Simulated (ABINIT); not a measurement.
# A GW chain in ABINIT: MgF2 (Sellaite), part 2 of 3

How does a plane-wave GW calculation on MgF2 (Sellaite) run from the first input to the gap?

ABINIT 10.8.3; PBE and many-body steps on it, plane waves. Known limits of the many-body steps: not at the basis limit; coarse k mesh.

So far. Step 2 (Ground state): The gap is direct, at Γ.

### Step 3. Bands along the symmetry lines

Level of this step: DFT, PBE, plane waves, norm-conserving pseudopotentials (ABINIT).

The cheap functional maps the bands first; the places of the edges decide which points the dearer methods must see.

The input, run.abi:

```
acell 3*1.0 Angstrom
rprim 
  4.625000000000 0.000000000000 0.000000000000
  0.000000000000 4.625000000000 0.000000000000
  0.000000000000 0.000000000000 3.052000000000
ntypat 2
znucl 12 9
natom 6
typat 1 1 2 2 2 2
xred 
  0.000000000000 0.000000000000 0.000000000000
  0.500000000000 0.500000000000 0.500000000000
  0.303000000000 0.303000000000 0.000000000000
  0.197000000000 0.803000000000 0.500000000000
  0.697000000000 0.697000000000 0.000000000000
  0.803000000000 0.197000000000 0.500000000000
pp_dirpath "pseudos"
pseudos "Mg.upf, F.upf"
ecut 38
iscf -2
irdden 1
kptopt 0
nkpt 75
kpt 
  0.00000000 0.00000000 0.00000000
  0.00000000 0.06250000 0.00000000
  0.00000000 0.12500000 0.00000000
  0.00000000 0.18750000 0.00000000
  0.00000000 0.25000000 0.00000000
  0.00000000 0.31250000 0.00000000
  0.00000000 0.37500000 0.00000000
  0.00000000 0.43750000 0.00000000
  0.00000000 0.50000000 0.00000000
  0.06250000 0.50000000 0.00000000
  0.12500000 0.50000000 0.00000000
  0.18750000 0.50000000 0.00000000
  0.25000000 0.50000000 0.00000000
  0.31250000 0.50000000 0.00000000
  0.37500000 0.50000000 0.00000000
  0.43750000 0.50000000 0.00000000
  0.50000000 0.50000000 0.00000000
  0.43750000 0.43750000 0.00000000
  0.37500000 0.37500000 0.00000000
  0.31250000 0.31250000 0.00000000
  0.25000000 0.25000000 0.00000000
  0.18750000 0.18750000 0.00000000
  0.12500000 0.12500000 0.00000000
  0.06250000 0.06250000 0.00000000
  0.00000000 0.00000000 0.00000000
  0.00000000 0.00000000 0.06250000
  0.00000000 0.00000000 0.12500000
  0.00000000 0.00000000 0.18750000
  0.00000000 0.00000000 0.25000000
  0.00000000 0.00000000 0.31250000
  0.00000000 0.00000000 0.37500000
  0.00000000 0.00000000 0.43750000
  0.00000000 0.00000000 0.50000000
  0.00000000 0.06250000 0.50000000
  0.00000000 0.12500000 0.50000000
  0.00000000 0.18750000 0.50000000
  0.00000000 0.25000000 0.50000000
  0.00000000 0.31250000 0.50000000
  0.00000000 0.37500000 0.50000000
  0.00000000 0.43750000 0.50000000
  0.00000000 0.50000000 0.50000000
  0.06250000 0.50000000 0.50000000
  0.12500000 0.50000000 0.50000000
  0.18750000 0.50000000 0.50000000
  0.25000000 0.50000000 0.50000000
  0.31250000 0.50000000 0.50000000
  0.37500000 0.50000000 0.50000000
  0.43750000 0.50000000 0.50000000
  0.50000000 0.50000000 0.50000000
  0.43750000 0.43750000 0.50000000
  0.37500000 0.37500000 0.50000000
  0.31250000 0.31250000 0.50000000
  0.25000000 0.25000000 0.50000000
  0.18750000 0.18750000 0.50000000
  0.12500000 0.12500000 0.50000000
  0.06250000 0.06250000 0.50000000
  0.00000000 0.00000000 0.50000000
  0.00000000 0.50000000 0.00000000
  0.00000000 0.50000000 0.06250000
  0.00000000 0.50000000 0.12500000
  0.00000000 0.50000000 0.18750000
  0.00000000 0.50000000 0.25000000
  0.00000000 0.50000000 0.31250000
  0.00000000 0.50000000 0.37500000
  0.00000000 0.50000000 0.43750000
  0.00000000 0.50000000 0.50000000
  0.50000000 0.50000000 0.00000000
  0.50000000 0.50000000 0.06250000
  0.50000000 0.50000000 0.12500000
  0.50000000 0.50000000 0.18750000
  0.50000000 0.50000000 0.25000000
  0.50000000 0.50000000 0.31250000
  0.50000000 0.50000000 0.37500000
  0.50000000 0.50000000 0.43750000
  0.50000000 0.50000000 0.50000000
istwfk *1
nband 31
nbdbuf 2
tolwfr 1e-08
nstep 40
prtwf 0
prtvol 0
indata_prefix "in"
outdata_prefix "out"
tmpdata_prefix "tmp"
```

Started as:

```bash
OMP_NUM_THREADS=1 mpirun -n 4 abinit run.abi > log
```

Numbers of over 12 decimals in the logs are rounded to 6 here.

Output:

```text
.Version 10.8.3 of ABINIT. v10.8.2 released Aug 2026.

 Symmetries : space group P4_2/m n m (#136); Bravais tP (primitive tetrag.)
[... echo of the input left out ...]
== DATASET  1 ==================================================================
-   mpi_nproc: 4, omp_nthreads: 1 (-1 if OMP is not activated)

--- !DatasetInfo
iteration_state: {dtset: 1, }
dimensions: {natom: 6, nkpt: 75, mband: 31, nsppol: 1, nspinor: 1, nspden: 1, mpw: 4968, }
cutoff_energies: {ecut:  38.0, pawecutdg:  -1.0, }
electrons: {nelect:   4.80000000E+01, charge:   0.00000000E+00, occopt:   1.00000000E+00, tsmear:   1.00000000E-02, }

 Real(R)+Recip(G) space primitive vectors, cartesian coordinates (Bohr,Bohr^-1):
 R(1)=  8.7399833  0.0000000  0.0000000  G(1)=  0.1144167  0.0000000  0.0000000
 R(2)=  0.0000000  8.7399833  0.0000000  G(2)=  0.0000000  0.1144167  0.0000000
 R(3)=  0.0000000  0.0000000  5.7674441  G(3)=  0.0000000  0.0000000  0.1733870
 Unit cell volume ucvol=  4.4055954E+02 bohr^3
 Angles (23,13,12)=  9.00000000E+01  9.00000000E+01  9.00000000E+01 degrees

 getcut: wavevector=  0.0000  0.0000  0.0000  ngfft=  50  50  36
         ecut(hartree)=     38.000   => boxcut(ratio)=   2.06159

--- Pseudopotential description ------------------------------------------------
- Mg Generated using ONCVPSP code by D. R. Hamann
- 12.00000  10.00000  171031                  znucl, zion, pspdat
12 -101130 1 -1 1510                          pspcod,pspxc,lmax,lloc,mmax
     nproj     2     2     0
  pspatm : epsatm=    9.22893308
         --- l  ekb(1:nproj) -->
             0    2.250005   -0.808630
             1   -6.469357   -2.503313
 pspatm: atomic psp has been read  and splines computed

- F Generated using ONCVPSP code by D. R. Hamann
-  9.00000   7.00000  171031                  znucl, zion, pspdat
12 -101130 2 -1 832                           pspcod,pspxc,lmax,lloc,mmax
     nproj     2     2     1
  pspatm : epsatm=    4.87625608
         --- l  ekb(1:nproj) -->
             0    6.519403    1.070094
[...]
2   -2.441503
 pspatm: atomic psp has been read  and splines computed

--------------------------------------------------------------------------------

================================================================================
 prteigrs : about to open file out_EIG
 Non-SCF case, kpt    1 (  0.00000  0.00000  0.00000), residuals and eigenvalues=
  7.90E-09  3.22E-09  2.21E-09  5.28E-09  1.87E-09  3.58E-09  8.69E-09  7.06E-10
  3.42E-09  1.44E-09  5.64E-09  3.27E-09  2.13E-09  4.60E-09  3.68E-09  6.32E-09
  4.52E-09  3.06E-09  1.50E-09  4.99E-09  1.77E-09  1.99E-09  3.33E-09  2.00E-09
  1.68E-09  4.85E-09  8.32E-09  4.51E-09  4.80E-09  1.89E-06  2.80E-09
 -2.6028E+00 -2.6028E+00 -1.3826E+00 -1.3826E+00 -1.3815E+00 -1.3815E+00
 -1.3814E+00 -1.3813E+00 -7.5687E-01 -7.2649E-01 -7.2649E-01 -7.2411E-01
[...]
-4.9024E-02 -4.9024E-02 -1.9680E-02 -1.9680E-02 -1.5197E-02 -1.5197E-02
  4.9354E-01  4.9354E-01  4.9420E-01  4.9420E-01  5.4090E-01  5.4143E-01
  5.5699E-01

--- !ResultsGS
iteration_state: {dtset: 1, }
comment   : Summary of ground state results
lattice_vectors:
- [  8.7399833,   0.0000000,   0.0000000, ]
- [  0.0000000,   8.7399833,   0.0000000, ]
- [  0.0000000,   0.0000000,   5.7674441, ]
lattice_lengths: [   8.73998,    8.73998,    5.76744, ]
lattice_angles: [ 90.000,  90.000,  90.000, ] # degrees, (23, 13, 12)
lattice_volume:   4.4055954E+02
convergence: {deltae:  0.000E+00, res2:  0.000E+00, residm:  9.997E-09, diffor:  0.000E+00, }
etotal    :  -2.17847797E+02
entropy   :   0.00000000E+00
fermie    :   2.49386953E-03
cartesian_stress_tensor: null
pressure_GPa: null
xred      :
- [  0.0000E+00,   0.0000E+00,   0.0000E+00, Mg]
- [  5.0000E-01,   5.0000E-01,   5.0000E-01, Mg]
- [  3.0300E-01,   3.0300E-01,   0.0000E+00,  F]
- [  1.9700E-01,   8.0300E-01,   5.0000E-01,  F]
- [  6.9700E-01,   6.9700E-01,   0.0000E+00,  F]
- [  8.0300E-01,   1.9700E-01,   5.0000E-01,  F]
cartesian_forces: null
force_length_stats: {min: null, max: null, mean: null, }

 Integrated electronic density in atomic spheres:
 ------------------------------------------------
 Atom  Sphere_radius  Integrated_density
[...]
================================================================================

 ----iterations are completed or convergence reached----

 Mean square residual over all n,k,spin=   45.050E-10; max=  99.966E-10
 reduced coordinates (array xred) for    6 atoms
[...]
0.697000000000      0.697000000000      0.000000000000
       0.803000000000      0.197000000000      0.500000000000

 cartesian coordinates (angstrom) at end:
    1      0.000000     0.000000     0.000000
    2      2.312500     2.312500     1.526000
    3      1.401375     1.401375     0.000000
    4      0.911125     3.713875     1.526000
    5      3.223625     3.223625     0.000000
    6      3.713875     0.911125     1.526000
 length scales=  1.889726125908  1.889726125908  1.889726125908 bohr
              =  1.000000000000  1.000000000000  1.000000000000 angstroms
 prteigrs : about to open file out_EIG
 Eigenvalues (hartree) for nkpt=  75  k points:
 kpt#   1, nband= 31, wtk=  1.00000, kpt=  0.0000  0.0000  0.0000 (reduced coord)
[...]
kpt#   2, nband= 31, wtk=  1.00000, kpt=  0.0000  0.0625  0.0000 (reduced coord)
[...]
kpt#   3, nband= 31, wtk=  1.00000, kpt=  0.0000  0.1250  0.0000 (reduced coord)
[...]
kpt#  74, nband= 31, wtk=  1.00000, kpt=  0.5000  0.5000  0.4375 (reduced coord)
[...]
0.48828    0.48828    0.48938    0.48938    0.54825    0.54889    0.56146
 kpt#  75, nband= 31, wtk=  1.00000, kpt=  0.5000  0.5000  0.5000 (reduced coord)
[...]
-0.73211   -0.73211   -0.72582   -0.72582   -0.13499   -0.13499   -0.10798   -0.10798
  -0.05138   -0.05138   -0.04902   -0.04902   -0.01968   -0.01968   -0.01520   -0.01520
   0.49354    0.49354    0.49420    0.49420    0.54090    0.54143    0.55699

== END DATASET(S) ==============================================================
================================================================================

 -outvars: echo values of variables after computation  --------
            nband          31
             nkpt          75
          spgroup         136
 [... the other variables as echoed above ...]

 Calculation completed.
```

It took 56 s on 4 MPI ranks of Arm Neoverse V1, shared host; peak memory 0.43 GiB; 3.7 min of CPU time.

Numbers from this step:

```yaml
gap: 7.152 eV
k_of_the_valence_top: 0, 0, 0
k_of_the_conduction_bottom: 0, 0, 0
least_direct_gap: 7.152 eV
```

The gap is 7.152 eV, as in the run before at this level.

Electronic bands along the path, in eV, zero at the top of the highest filled band:

```
    point  band 21  band 22  band 23  band 24  band 25  band 26  band 27  band 28
        Γ    -0.74    -0.33    -0.33     0.00     7.15    12.31    12.31    13.82
        X    -0.98    -0.98    -0.38    -0.38     9.55     9.55    13.56    13.56
        M    -0.95    -0.95    -0.77    -0.77    11.25    11.25    11.34    11.34
        Γ    -0.74    -0.33    -0.33     0.00     7.15    12.31    12.31    13.82
        Z    -1.14    -1.14    -0.85    -0.85    11.88    11.88    15.02    15.02
        R    -0.73    -0.73    -0.66    -0.66    12.79    12.79    13.49    13.49
        A    -0.60    -0.60    -0.48    -0.48    13.36    13.36    13.38    13.38
        Z    -1.14    -1.14    -0.85    -0.85    11.88    11.88    15.02    15.02
jump to X    -0.98    -0.98    -0.38    -0.38     9.55     9.55    13.56    13.56
        R    -0.73    -0.73    -0.66    -0.66    12.79    12.79    13.49    13.49
jump to M    -0.95    -0.95    -0.77    -0.77    11.25    11.25    11.34    11.34
        A    -0.60    -0.60    -0.48    -0.48    13.36    13.36    13.38    13.38
```

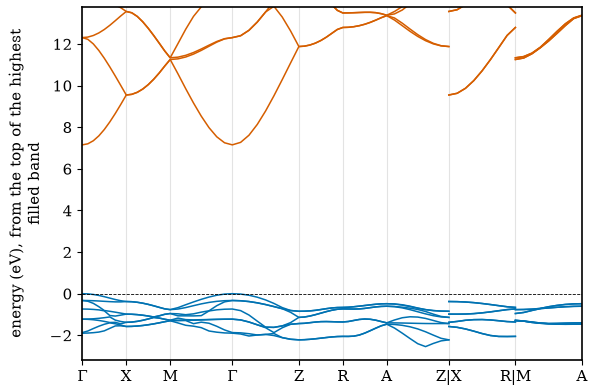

Electronic bands along the path; lines of filled and empty bands in two colours.

### Step 4. Empty states on the mesh, 4×4×4 mesh, 111 bands

The sums over transitions need many empty states on a uniform mesh; this step solves for them.

The input, run.abi:

```
acell 3*1.0 Angstrom
rprim 
  4.625000000000 0.000000000000 0.000000000000
  0.000000000000 4.625000000000 0.000000000000
  0.000000000000 0.000000000000 3.052000000000
ntypat 2
znucl 12 9
natom 6
typat 1 1 2 2 2 2
xred 
  0.000000000000 0.000000000000 0.000000000000
  0.500000000000 0.500000000000 0.500000000000
  0.303000000000 0.303000000000 0.000000000000
  0.197000000000 0.803000000000 0.500000000000
  0.697000000000 0.697000000000 0.000000000000
  0.803000000000 0.197000000000 0.500000000000
pp_dirpath "pseudos"
pseudos "Mg.upf, F.upf"
ecut 38
ngkpt 4 4 4
nshiftk 1
shiftk 0 0 0
kptopt 1
chksymbreak 0
iscf -2
irdden 1
istwfk *1
nband 111
nbdbuf 10
tolwfr 1e-09
nstep 60
prtvol 0
indata_prefix "in"
outdata_prefix "out"
tmpdata_prefix "tmp"
```

Output:

```text
.Version 10.8.3 of ABINIT. v10.8.2 released Aug 2026.

 Symmetries : space group P4_2/m n m (#136); Bravais tP (primitive tetrag.)
[... echo of the input left out ...]
== DATASET  1 ==================================================================
-   mpi_nproc: 4, omp_nthreads: 1 (-1 if OMP is not activated)

--- !DatasetInfo
iteration_state: {dtset: 1, }
dimensions: {natom: 6, nkpt: 18, mband: 111, nsppol: 1, nspinor: 1, nspden: 1, mpw: 4960, }
cutoff_energies: {ecut:  38.0, pawecutdg:  -1.0, }
electrons: {nelect:   4.80000000E+01, charge:   0.00000000E+00, occopt:   1.00000000E+00, tsmear:   1.00000000E-02, }

 Real(R)+Recip(G) space primitive vectors, cartesian coordinates (Bohr,Bohr^-1):
 R(1)=  8.7399833  0.0000000  0.0000000  G(1)=  0.1144167  0.0000000  0.0000000
 R(2)=  0.0000000  8.7399833  0.0000000  G(2)=  0.0000000  0.1144167  0.0000000
 R(3)=  0.0000000  0.0000000  5.7674441  G(3)=  0.0000000  0.0000000  0.1733870
 Unit cell volume ucvol=  4.4055954E+02 bohr^3
 Angles (23,13,12)=  9.00000000E+01  9.00000000E+01  9.00000000E+01 degrees

 getcut: wavevector=  0.0000  0.0000  0.0000  ngfft=  50  50  36
         ecut(hartree)=     38.000   => boxcut(ratio)=   2.06159

--- Pseudopotential description ------------------------------------------------
- Mg Generated using ONCVPSP code by D. R. Hamann
- 12.00000  10.00000  171031                  znucl, zion, pspdat
12 -101130 1 -1 1510                          pspcod,pspxc,lmax,lloc,mmax
     nproj     2     2     0
  pspatm : epsatm=    9.22893308
         --- l  ekb(1:nproj) -->
             0    2.250005   -0.808630
             1   -6.469357   -2.503313
 pspatm: atomic psp has been read  and splines computed

- F Generated using ONCVPSP code by D. R. Hamann
-  9.00000   7.00000  171031                  znucl, zion, pspdat
12 -101130 2 -1 832                           pspcod,pspxc,lmax,lloc,mmax
     nproj     2     2     1
  pspatm : epsatm=    4.87625608
         --- l  ekb(1:nproj) -->
             0    6.519403    1.070094
[...]
2   -2.441503
 pspatm: atomic psp has been read  and splines computed

--------------------------------------------------------------------------------

================================================================================
 prteigrs : about to open file out_EIG
 Non-SCF case, kpt    1 (  0.00000  0.00000  0.00000), residuals and eigenvalues=
  2.18E-10  2.41E-10  6.49E-10  7.60E-10  3.85E-10  5.39E-10  3.76E-10  5.16E-10
  5.88E-10  3.62E-10  8.14E-10  7.66E-10  8.75E-10  5.14E-10  3.98E-10  7.85E-10
  4.55E-10  5.03E-10  3.20E-10  4.83E-10  3.90E-10  3.32E-10  7.39E-10  5.80E-10
[...]
4.00E-07  3.92E-06  1.58E-06  6.39E-06  9.78E-06  1.15E-04  2.03E-04
 -2.6028E+00 -2.6028E+00 -1.3826E+00 -1.3826E+00 -1.3815E+00 -1.3815E+00
 -1.3814E+00 -1.3813E+00 -7.5687E-01 -7.2649E-01 -7.2649E-01 -7.2411E-01
 -1.4666E-01 -8.8517E-02 -7.4028E-02 -7.4028E-02 -6.7254E-02 -6.6182E-02
[...]
2.3365E+00  2.3649E+00  2.3649E+00  2.3805E+00  2.3805E+00  2.4090E+00
  2.4238E+00  2.4770E+00  2.4820E+00  2.5013E+00  2.5114E+00  2.5114E+00
[...]
prteigrs : prtvol=0 or 1, do not print more k-points.

--- !ResultsGS
iteration_state: {dtset: 1, }
comment   : Summary of ground state results
lattice_vectors:
- [  8.7399833,   0.0000000,   0.0000000, ]
- [  0.0000000,   8.7399833,   0.0000000, ]
- [  0.0000000,   0.0000000,   5.7674441, ]
lattice_lengths: [   8.73998,    8.73998,    5.76744, ]
lattice_angles: [ 90.000,  90.000,  90.000, ] # degrees, (23, 13, 12)
lattice_volume:   4.4055954E+02
convergence: {deltae:  0.000E+00, res2:  0.000E+00, residm:  9.972E-10, diffor:  0.000E+00, }
etotal    :  -2.17847797E+02
entropy   :   0.00000000E+00
fermie    :   2.49386953E-03
cartesian_stress_tensor: null
pressure_GPa: null
xred      :
- [  0.0000E+00,   0.0000E+00,   0.0000E+00, Mg]
- [  5.0000E-01,   5.0000E-01,   5.0000E-01, Mg]
- [  3.0300E-01,   3.0300E-01,   0.0000E+00,  F]
- [  1.9700E-01,   8.0300E-01,   5.0000E-01,  F]
- [  6.9700E-01,   6.9700E-01,   0.0000E+00,  F]
- [  8.0300E-01,   1.9700E-01,   5.0000E-01,  F]
cartesian_forces: null
force_length_stats: {min: null, max: null, mean: null, }

 Integrated electronic density in atomic spheres:
 ------------------------------------------------
 Atom  Sphere_radius  Integrated_density
[...]
================================================================================

 ----iterations are completed or convergence reached----

 Mean square residual over all n,k,spin=   38.907E-11; max=  99.725E-11
 reduced coordinates (array xred) for    6 atoms
[...]
0.697000000000      0.697000000000      0.000000000000
       0.803000000000      0.197000000000      0.500000000000

 cartesian coordinates (angstrom) at end:
    1      0.000000     0.000000     0.000000
    2      2.312500     2.312500     1.526000
    3      1.401375     1.401375     0.000000
    4      0.911125     3.713875     1.526000
    5      3.223625     3.223625     0.000000
    6      3.713875     0.911125     1.526000
 length scales=  1.889726125908  1.889726125908  1.889726125908 bohr
              =  1.000000000000  1.000000000000  1.000000000000 angstroms
 prteigrs : about to open file out_EIG
 Eigenvalues (hartree) for nkpt=  18  k points:
 kpt#   1, nband=111, wtk=  0.01563, kpt=  0.0000  0.0000  0.0000 (reduced coord)
[...]
2.10235    2.16837    2.20476    2.20476    2.25211    2.25936    2.25936    2.31655
   2.33655    2.36487    2.36487    2.38049    2.38049    2.40900    2.42382    2.47704
   2.48201    2.50130    2.51144    2.51144    2.51512    2.55999    2.58061
 prteigrs : prtvol=0 or 1, do not print more k-points.

== END DATASET(S) ==============================================================
================================================================================

 -outvars: echo values of variables after computation  --------
            nband         111
             nkpt          18
          spgroup         136
 [... the other variables as echoed above ...]

 Calculation completed.
```

Run time: 73 s. Hardware: 4 MPI ranks; peak memory 0.43 GiB.

This step gave:

| Quantity | Value |
| --- | --- |
| gap | 7.152 eV |
| k of the valence top | 0, 0, 0 |
| k of the conduction bottom | 0, 0, 0 |
| least direct gap | 7.152 eV |
| k points computed | 18 |
| lowest point of the top converged band, above the valence top | 61.4074 eV |

On this mesh the gap is 7.152 eV.

(Part 2 of 3 ends here.)

[Paths, hosts, dates, memory and timing lines, banners, echoed tables and standing remarks are left out of the program output.]

[Logs are printed without paths, hosts, clocks, repeated set-up lines and the standing remarks that a program may print on its own settings, such as how far it seeks lower states.]

[Runs of the session that timed out or met a known fault of the program may be left out.]

[Hosts, paths, dates, database ids (printed as entryN), source tags and the programs' standing remarks are cut or masked in the printed files.]

[G0W0 gaps are taken among the corrected bands and points alone; a level outside them can change the order at an edge.]

[Where the unnamed code stands beside ABINIT at settings called matched, ABINIT's density can come from a denser mesh and the files from another edition; pairs whose starting gaps differed by over 0.03 eV were left out, so agreement reads better than it is.]
